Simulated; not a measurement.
# YSF seen along its three axes

YSF, tetragonal, space group P4/nmm (No. 129), a = 3.736 Å and c = 6.772 Å. Cell and atoms were relaxed with PBEsol.

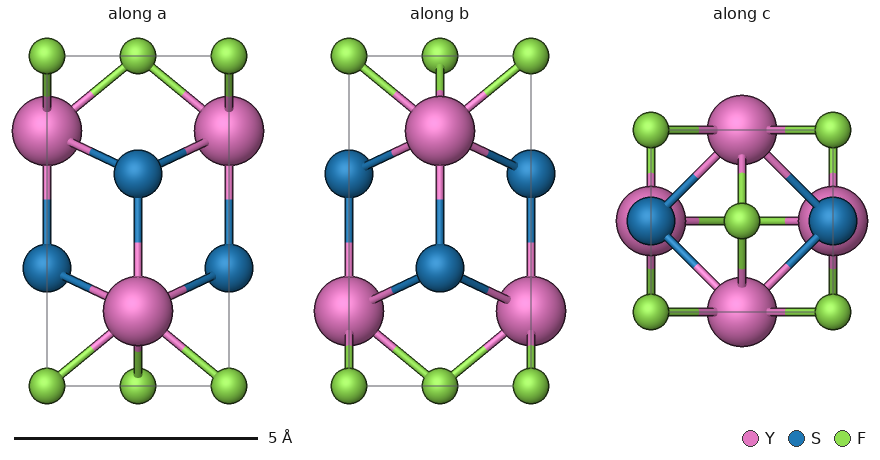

Down c the outline of the cell is a square, 3.74 Å on a side. The other two views show the cell's height c = 6.77 Å.

Atoms that lie behind one another merge in such a view: the 18 balls drawn show at 12 places down a, 12 places down b and 9 places down c.

Whether YSF takes this structure at room conditions isn't tested here.

Cost of the run (cell relaxation, PBEsol, YSF, 6 atoms, k-mesh 7×7×4, cutoff 420 eV): 37 s of wall time on 1 thread of Arm Neoverse V1, shared host.
